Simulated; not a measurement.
# Density of states and valence spectrum of WSeS

WSeS (space group P3̄m1, No. 164), a = 3.248 Å and c = 13.459 Å. Calculated with the LDA functional (a plane-wave cutoff of 420 eV and 12 × 12 × 2 k-points); the density of states was taken on 18 × 18 × 4 k-points. Each shell's density of states is weighted with its atomic cross section and broadened (Gaussian of 0.2 eV, Lorentzian of 0.1 eV growing by 0.08 eV per eV of depth).

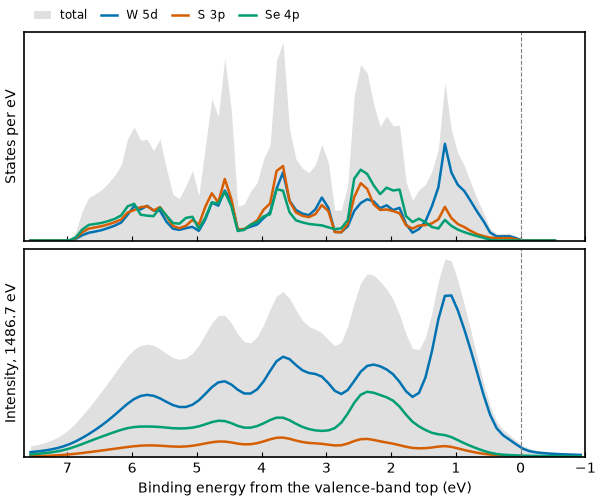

Of the filled states in the plot 33 % are W 5d, but they give 60 % of the intensity that these states yield at 1486.7 eV, since their cross section per electron is the larger one. In the plot the spectrum peaks at 1.2 eV (W 5d, 81 %), 2.4 eV (W 5d, 50 %), 3.7 eV (W 5d, 61 %), 4.6 eV (W 5d, 54 %) and 5.8 eV (W 5d, 55 %). Another strong line lies outside the plot: S 3s at 13.1 eV. Deeper filled states (mostly Se 4s, near 14.0 eV) aren't shown.

Kohn–Sham levels stand in for ionisation energies here, which is an approximation. Spin–orbit coupling is left out; with W it would split and shift some states. The run says nothing on whether this crystal structure is the stable one.

The run (SCF, fields at the nuclei and DOS, LDA, WSeS, 6 atoms, k-mesh 12×12×2, cutoff 420 eV, dense mesh 18×18×4) took 25 s on 2 threads of Arm Neoverse V2, shared host.
